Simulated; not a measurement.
# Al: a phonon dispersion with imaginary modes

Al in the cubic space group Im3̄m; a = 3.187 Å. Frequencies computed with LDA from force constants that density-functional perturbation theory gave on 4 × 4 × 4 wavevectors (a plane-wave cutoff of 599 eV and 16 × 16 × 16 k-points).

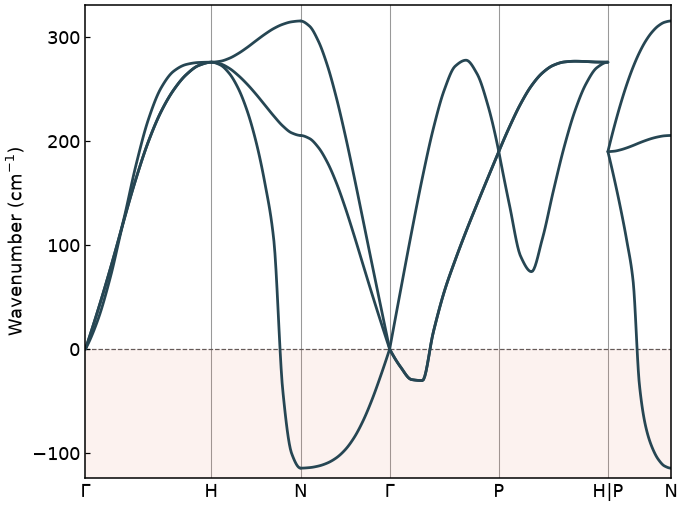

What lies below zero in the plot are imaginary frequencies. Two branches dip below zero; the softest mode has 114i cm⁻¹, at N. In the harmonic approximation the energy therefore falls when the atoms are displaced along that mode, so this structure of Al isn't a minimum of the energy with LDA. Interpolated over the whole Brillouin zone, roughly 12 % of the modes are imaginary.

This is not the usual form of Al, which has the space group Fm3̄m.

The run (DFPT phonons, LDA, Al, 1 atom, k-mesh 16×16×16, cutoff 598.7 eV, q-mesh 4×4×4) took 94 s on 2 threads of Arm Neoverse N1, shared host.
